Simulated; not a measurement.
# Rb₂FeF₄: which moments are parallel?

Rb₂FeF₄ (space group I4/mmm, No. 139). Collinear spins, LDA+U. Arrows show the moments; their direction in space is only a way to draw them. Other atoms are drawn small. Thin lines mark a cell that repeats in the calculation.

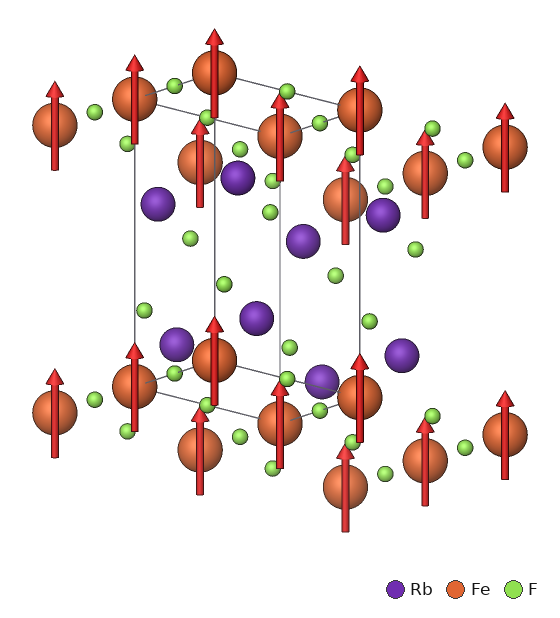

The Fe atoms carry 3.37 μB each, as the program attributes them to the atoms. The cell that ran holds one such atom, so the moments of all Fe atoms are parallel by construction. One run doesn't tell whether another order has a lower energy.

Cost of the run (SCF, LDA+U, spin-polarised, Rb2FeF4, 7 atoms, k-mesh 8×8×8, cutoff 420 eV): 8.8 s of wall time on 4 threads of Intel Xeon Platinum 8581C at 2.10GHz (Emerald Rapids), shared host.
